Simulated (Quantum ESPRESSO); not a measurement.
# CsBr (Pm-3m): zone-centre phonons

Aim: the zone-centre modes of CsBr (Pm-3m).

Calculated with Quantum ESPRESSO 7.5; DFT LDA, scalar-relativistic, plane waves, PseudoDojo norm-conserving pseudopotentials.

The database entry behind the starting cell differs from later determinations by our own check (0.1 to 0.3 % short, probably kX units), so it need not match the best structure at ambient conditions.

## Step 1: The starting structure

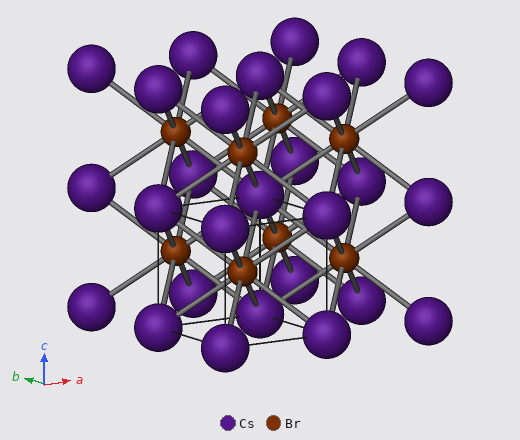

The cell as given, from a free direction (caesium purple, bromine brown). 2×2×2 cells are drawn. Some periodic images of atoms are drawn too.

Structure file:

```cif
data_structure
_symmetry_space_group_name_H-M 'P 1'
_symmetry_Int_Tables_number 1
_cell_length_a 4.2860
_cell_length_b 4.2860
_cell_length_c 4.2860
_cell_angle_alpha 90.000
_cell_angle_beta 90.000
_cell_angle_gamma 90.000
_cell_volume 78.73
loop_
_atom_site_label
_atom_site_type_symbol
_atom_site_fract_x
_atom_site_fract_y
_atom_site_fract_z
_atom_site_occupancy
Cs1 Cs 0.00000 0.00000 0.00000 1
Br2 Br 0.50000 0.50000 0.50000 1
```

## Step 2: A first look

A cheap run with smearing and empty bands tells whether the crystal has a gap, which decides between fixed occupations and smearing later on.

Contents of probe.in:

```
&control
   calculation = 'scf'
   prefix = 'x'
   outdir = './tmp'
   pseudo_dir = './pseudo'
   tprnfor = .true.
   tstress = .true.
   verbosity = 'high'
/
&system
   ibrav = 1
   celldm(1) = 8.09936617
   nat = 2
   ntyp = 2
   ecutwfc = 48.0
   occupations = 'smearing'
   smearing = 'gaussian'
   degauss = 0.01
/
&electrons
   conv_thr = 1.0d-07
   mixing_beta = 0.7
   electron_maxstep = 100
/
ATOMIC_SPECIES
 Cs    132.9055  Cs.upf
 Br     79.9040  Br.upf
ATOMIC_POSITIONS crystal
 Cs     0.000000000   0.000000000   0.000000000
 Br     0.500000000   0.500000000   0.500000000
K_POINTS automatic
 4 4 4 0 0 0
```

Command:

```sh
$ OMP_NUM_THREADS=1 mpirun -n 4 pw.x -nk 4 -in probe.in > probe.out
```

The program printed:

```text
[banners, grids, parts of the stress and lines that vanish by symmetry left out]
Program PWSCF v.7.5
     bravais-lattice index     =            1
     lattice parameter (alat)  =       8.0994  a.u.
[...]
kinetic-energy cutoff     =      48.0000  Ry
     charge density cutoff     =     192.0000  Ry
     scf convergence threshold =      1.0E-07
[...]
Exchange-correlation= SLA  PW   NOGX NOGC
                           (   1   4   0   0   0   0   0)
[...]
48 Sym. Ops., with inversion, found
[...]
(     0          1          0      )
                  (     0          0          1      )
[...]
(  0.0000000  1.0000000  0.0000000 )
                  (  0.0000000  0.0000000  1.0000000 )
[...]
(     0         -1          0      )
                  (     0          0          1      )
[...]
(  0.0000000 -1.0000000  0.0000000 )
[...]
(     0          0          1      )
                  (     1          0          0      )
[...]
( -1.0000000  0.0000000  0.0000000 )
                  (  0.0000000  1.0000000  0.0000000 )
[...]
number of k points=    10  Gaussian smearing, width (Ry)=  0.0100
[...]
End of self-consistent calculation
[...]
the Fermi energy is     5.3803 ev
!    total energy              =     -78.70800627 Ry
[...]
convergence has been achieved in   6 iterations
[...]
atom    1 type  1   force =     0.00000000    0.00000000    0.00000000
     atom    2 type  2   force =     0.00000000    0.00000000    0.00000000
[...]
Total force =     0.000000     Total SCF correction =     0.000000
[...]
total   stress  (Ry/bohr**3)                   (kbar)     P=      -16.99
[...]
XML data file, charge density, pseudopotentials, collected wavefunctions

   JOB DONE.
```

Elapsed: 2.1 s, on 4 MPI ranks of Intel Xeon 6975P-C (Granite Rapids), shared host.

Read from the output:

| Item | Value |
| --- | --- |
| volume per atom | 39.37 Å³ |
| pressure | -1.699 GPa |
| gap on the k-mesh | 4.132 eV |

A gap of 4.1 eV opens on this mesh, so the crystal is taken as an insulator; the start stands at -1.7 GPa.

## Step 3: Relaxing the cell and atoms

The relaxation runs at a cutoff a fifth above that of the response, since stress converges more slowly with the basis than frequencies do. Forces and stress are brought to rest with tight thresholds.

Contents of relax.in:

```
&control
   calculation = 'vc-relax'
   prefix = 'x'
   outdir = './tmp'
   pseudo_dir = './pseudo'
   tprnfor = .true.
   tstress = .true.
   forc_conv_thr = 2.0d-05
   etot_conv_thr = 1.0d-07
   nstep = 40
/
&system
   ibrav = 1
   celldm(1) = 8.09936617
   nat = 2
   ntyp = 2
   ecutwfc = 58
   occupations = 'fixed'
   nbnd = 10
/
&electrons
   conv_thr = 1.0d-11
   mixing_beta = 0.7
   electron_maxstep = 100
/
&ions
/
&cell
   press_conv_thr = 0.2
/
ATOMIC_SPECIES
 Cs    132.9055  Cs.upf
 Br     79.9040  Br.upf
ATOMIC_POSITIONS crystal
 Cs     0.000000000   0.000000000   0.000000000
 Br     0.500000000   0.500000000   0.500000000
K_POINTS automatic
 6 6 6 0 0 0
```

Command:

```sh
$ OMP_NUM_THREADS=1 mpirun -n 4 pw.x -nk 4 -in relax.in > relax.out
```

The program printed:

```text
[banners, grids, parts of the stress and lines that vanish by symmetry left out]
[banner, memory and clock lines left out]
Program PWSCF v.7.5

[...]
kinetic-energy cutoff     =      58.0000  Ry
     charge density cutoff     =     232.0000  Ry
     scf convergence threshold =      1.0E-11
[...]
energy convergence thresh.=      1.0E-07
     force convergence thresh. =      2.0E-05
     press convergence thresh. =      2.0E-01
     Exchange-correlation= SLA  PW   NOGX NOGC
                           (   1   4   0   0   0   0   0)
[...]
48 Sym. Ops., with inversion, found
[...]
number of k points=    20
[...]
End of self-consistent calculation
[...]
highest occupied, lowest unoccupied level (ev):     2.8331    6.9671
!    total energy              =     -78.70814634 Ry
[...]
convergence has been achieved in  10 iterations
[...]
atom    1 type  1   force =     0.00000000    0.00000000    0.00000000
     atom    2 type  2   force =     0.00000000    0.00000000    0.00000000
     Total force =     0.000000     Total SCF correction =     0.000000
[...]
total   stress  (Ry/bohr**3)                   (kbar)     P=      -16.97
[...]
number of bfgs steps    =   0
[...]
CELL_PARAMETERS (alat=  8.09936617)
[...]
ATOMIC_POSITIONS (crystal)
Cs               0.0000000000        0.0000000000        0.0000000000
Br               0.5000000000        0.5000000000        0.5000000000
[...]
New effective cutoffs (rho, wfc):  233.04   58.33
[...]
End of self-consistent calculation
[...]
highest occupied, lowest unoccupied level (ev):     2.9087    7.0748
!    total energy              =     -78.70865913 Ry
[...]
convergence has been achieved in   7 iterations
[...]
atom    1 type  1   force =     0.00000000    0.00000000    0.00000000
     atom    2 type  2   force =     0.00000000    0.00000000    0.00000000
     Total force =     0.000000     Total SCF correction =     0.000000
[...]
total   stress  (Ry/bohr**3)                   (kbar)     P=      -15.94
[...]
number of bfgs steps    =   1
[...]
WARNING: bfgs curvature condition failed, Theta= 0.857
[...]
CELL_PARAMETERS (alat=  8.09936617)
[...]
ATOMIC_POSITIONS (crystal)
Cs               0.0000000000        0.0000000000        0.0000000000
Br               0.5000000000        0.5000000000        0.5000000000
[...]
New effective cutoffs (rho, wfc):  235.07   58.84
[...]
End of self-consistent calculation
[...]
highest occupied, lowest unoccupied level (ev):     3.0242    7.2394
!    total energy              =     -78.70936056 Ry
[...]
convergence has been achieved in   9 iterations
[...]
atom    1 type  1   force =     0.00000000    0.00000000    0.00000000
     atom    2 type  2   force =     0.00000000    0.00000000    0.00000000
     Total force =     0.000000     Total SCF correction =     0.000000
[...]
total   stress  (Ry/bohr**3)                   (kbar)     P=      -14.27
[...]
number of bfgs steps    =   2
[...]
CELL_PARAMETERS (alat=  8.09936617)
[...]
ATOMIC_POSITIONS (crystal)
[...]
New effective cutoffs (rho, wfc):  238.18   59.61
[...]
End of self-consistent calculation
[...]
atom    2 type  2   force =     0.00000000    0.00000000    0.00000000
     Total force =     0.000000     Total SCF correction =     0.000000
[...]
total   stress  (Ry/bohr**3)                   (kbar)     P=       -6.69
[...]
number of bfgs steps    =   4
[...]
CELL_PARAMETERS (alat=  8.09936617)
[...]
ATOMIC_POSITIONS (crystal)
[...]
New effective cutoffs (rho, wfc):  249.48   62.44
[...]
highest occupied, lowest unoccupied level (ev):     3.8732    8.3942
!    total energy              =     -78.71156871 Ry
[...]
convergence has been achieved in   8 iterations
[...]
atom    1 type  1   force =     0.00000000    0.00000000    0.00000000
     atom    2 type  2   force =     0.00000000    0.00000000    0.00000000
     Total force =     0.000000     Total SCF correction =     0.000000
[...]
total   stress  (Ry/bohr**3)                   (kbar)     P=        1.13
[...]
number of bfgs steps    =   5
[...]
CELL_PARAMETERS (alat=  8.09936617)
[...]
ATOMIC_POSITIONS (crystal)
[...]
New effective cutoffs (rho, wfc):  248.55   62.21
[...]
highest occupied, lowest unoccupied level (ev):     3.8164    8.3484
!    total energy              =     -78.71157817 Ry
[...]
convergence has been achieved in   8 iterations
[...]
atom    1 type  1   force =     0.00000000    0.00000000    0.00000000
     atom    2 type  2   force =     0.00000000    0.00000000    0.00000000
     Total force =     0.000000     Total SCF correction =     0.000000
[...]
total   stress  (Ry/bohr**3)                   (kbar)     P=       -0.08
[...]
number of bfgs steps    =   6
[...]
CELL_PARAMETERS (alat=  8.09936617)
[...]
ATOMIC_POSITIONS (crystal)
[...]
New effective cutoffs (rho, wfc):  248.61   62.22
[...]
End of self-consistent calculation
[...]
highest occupied, lowest unoccupied level (ev):     3.8203    8.3515
!    total energy              =     -78.71157822 Ry
[...]
convergence has been achieved in   6 iterations
[...]
atom    1 type  1   force =     0.00000000    0.00000000    0.00000000
     atom    2 type  2   force =     0.00000000    0.00000000    0.00000000
     Total force =     0.000000     Total SCF correction =     0.000000
[...]
total   stress  (Ry/bohr**3)                   (kbar)     P=       -0.00
[...]
bfgs converged in   8 scf cycles and   7 bfgs steps
[...]
End of BFGS Geometry Optimization
     Final enthalpy           =     -78.7115782250 Ry
     File ./tmp/x.bfgs deleted, as requested
[...]
CELL_PARAMETERS (alat=  8.09936617)
[...]
ATOMIC_POSITIONS (crystal)
Cs               0.0000000000        0.0000000000        0.0000000000
Br               0.5000000000        0.5000000000        0.5000000000
[...]
Final scf calculation at the relaxed structure.
[...]
kinetic-energy cutoff     =      58.0000  Ry
     charge density cutoff     =     232.0000  Ry
     scf convergence threshold =      1.0E-13
[...]
press convergence thresh. =      2.0E-01
     Exchange-correlation= SLA  PW   NOGX NOGC
                           (   1   4   0   0   0   0   0)
[...]
48 Sym. Ops., with inversion, found
[...]
number of k points=    20
[...]
c_bands:  1 eigenvalues not converged
     c_bands:  2 eigenvalues not converged
     c_bands:  2 eigenvalues not converged
[...]
End of self-consistent calculation
[...]
highest occupied, lowest unoccupied level (ev):     3.8203    8.3515
!    total energy              =     -78.71157259 Ry
[...]
convergence has been achieved in  11 iterations
[...]
atom    1 type  1   force =     0.00000000    0.00000000    0.00000000
     atom    2 type  2   force =     0.00000000    0.00000000    0.00000000
     Total force =     0.000000     Total SCF correction =     0.000000
[...]
total   stress  (Ry/bohr**3)                   (kbar)     P=        0.01
[...]
XML data file, charge density, pseudopotentials, collected wavefunctions
```

It took 18 s on 4 MPI ranks.

The steps of the relaxation:

```tsv
step	energy less that of the first step (eV)	largest force (eV/Å)	pressure (GPa)	volume (Å³)
1	0.0000	0.0000	-1.70	78.73
2	-0.0070	0.0000	-1.59	78.05
3	-0.0165	0.0000	-1.43	77.04
4	-0.0286	0.0000	-1.15	75.54
5	-0.0413	0.0000	-0.67	73.33
6	-0.0466	0.0000	0.11	70.46
7	-0.0467	0.0000	-0.01	70.86
8	-0.0467	0.0000	0.00	70.84
9	-0.0466	0.0000	0.00	70.84
```

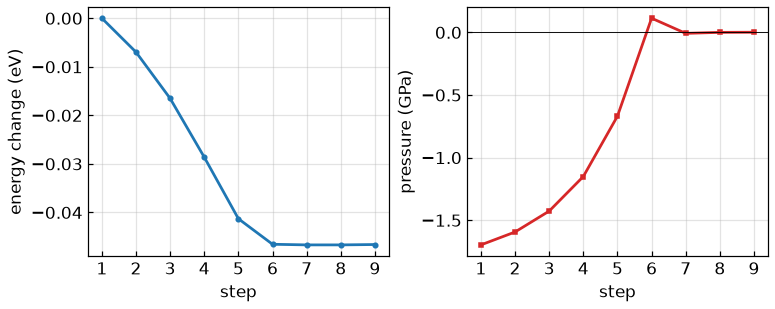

Energy and pressure along the relaxation.

```tsv
conventional cell, symmetrised	before	after	change
a (Å)	4.286	4.138	-3.5 %
b (Å)	4.286	4.138	-3.5 %
c (Å)	4.286	4.138	-3.5 %
volume (Å³/atom)	39.37	35.42	-10.0 %
```

The relaxed structure:

```
Cs Br
1.0
     4.13762    0.00000    0.00000
     0.00000    4.13762    0.00000
     0.00000    0.00000    4.13762
Cs Br
1 1
Cartesian
  0.0000 0.0000 0.0000
  2.0688 2.0688 2.0688
```

The last row of the table of steps is pw.x's closing run on a basis chosen anew for the final cell, so its energy can jump.

Numbers from this step:

- volume per atom: 35.42 Å³
- pressure: 0.001 GPa
- gap on the k-mesh: 4.531 eV

The volume changes by -10.0 % from the cell with which this run began.

## Step 4: Self-consistent run for the response

Perturbation theory inherits every error of the wavefunctions, so the threshold is set near the limit of the arithmetic. With a gap, occupations are fixed, which also allows the response to an electric field.

Contents of scf.in:

```
&control
   calculation = 'scf'
   prefix = 'x'
   outdir = './tmp'
   pseudo_dir = './pseudo'
   tprnfor = .true.
   tstress = .true.
/
&system
   ibrav = 1
   celldm(1) = 7.81897567
   nat = 2
   ntyp = 2
   ecutwfc = 48.0
   occupations = 'fixed'
   nbnd = 10
/
&electrons
   conv_thr = 1.0d-12
   mixing_beta = 0.7
   electron_maxstep = 100
/
ATOMIC_SPECIES
 Cs    132.9055  Cs.upf
 Br     79.9040  Br.upf
ATOMIC_POSITIONS crystal
 Cs     0.000000000   0.000000000   0.000000000
 Br     0.500000000   0.500000000   0.500000000
K_POINTS automatic
 6 6 6 0 0 0
```

Command:

```sh
$ OMP_NUM_THREADS=1 mpirun -n 4 pw.x -nk 4 -in scf.in > scf.out
```

The program printed:

```text
[banners, grids, parts of the stress and lines that vanish by symmetry left out]
[banner, memory and clock lines left out]
Program PWSCF v.7.5

[...]
kinetic-energy cutoff     =      48.0000  Ry
     charge density cutoff     =     192.0000  Ry
     scf convergence threshold =      1.0E-12
[...]
Exchange-correlation= SLA  PW   NOGX NOGC
                           (   1   4   0   0   0   0   0)
[...]
48 Sym. Ops., with inversion, found
[...]
number of k points=    20
[...]
c_bands:  1 eigenvalues not converged
     c_bands:  1 eigenvalues not converged
[...]
End of self-consistent calculation
[...]
highest occupied, lowest unoccupied level (ev):     3.8205    8.3515
!    total energy              =     -78.71153276 Ry
[...]
convergence has been achieved in  11 iterations
[...]
atom    1 type  1   force =     0.00000000    0.00000000    0.00000000
     atom    2 type  2   force =     0.00000000    0.00000000    0.00000000
     Total force =     0.000000     Total SCF correction =     0.000000
[...]
total   stress  (Ry/bohr**3)                   (kbar)     P=       -0.08
[...]
XML data file, charge density, pseudopotentials, collected wavefunctions
```

The job ended after 3.1 s (4 MPI ranks; 11 s of CPU time).

This step gave:

* pressure: -0.008 GPa

The cell stands at -0.008 GPa, close enough for phonons.

(Continued in part 2 of 2.)

[Host names and launcher messages were left out of these logs when they were recorded.]

[Logs are printed without paths, hosts, clocks, repeated set-up lines and the standing remarks that a program may print on its own settings, such as how far it seeks lower states.]

[Hosts, paths, dates, database ids (printed as entryN), source tags and the programs' standing remarks are cut or masked in the printed files.]
